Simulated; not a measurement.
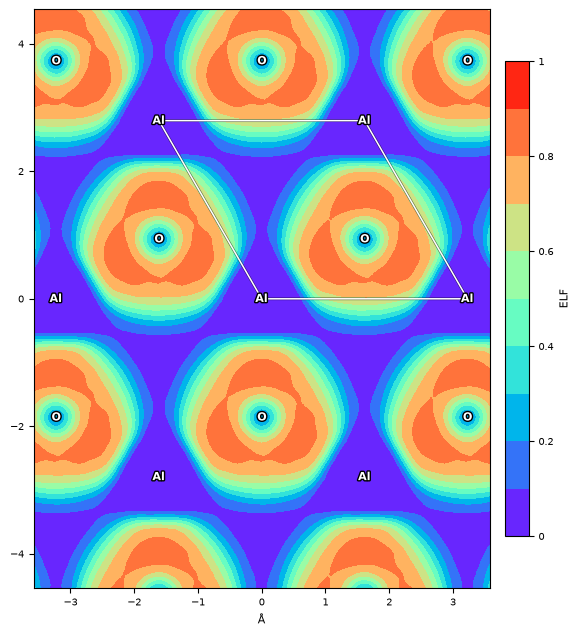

Al$_{2}$O$_{3}$. Electron localisation function on the (001) plane of the conventional cell.

Space group R3m; a structure from a database of computed crystals, not necessarily the ambient phase; not relaxed (largest force 1.4 eV/Å); computed pressure about −9 GPa in this cell.

All numbers below come from an electronic-structure code, DFT PBEsol, scalar-relativistic, plane waves, PAW.

**Interpret the plot.**

- Atoms in the plane: Al and O.
- Al–O (1.86 Å): the ELF peaks at about 0.85 in the valence shell of O, 0.7 Å from its nucleus, and is about 0.80 at the midpoint.

The PBEsol single point behind this (5 atoms in its input) took 6.4 s of wall time on one thread of Intel Xeon 6975P-C (Granite Rapids), with a peak memory of 0.42 GiB. The host was shared with other jobs. The program was a development build.
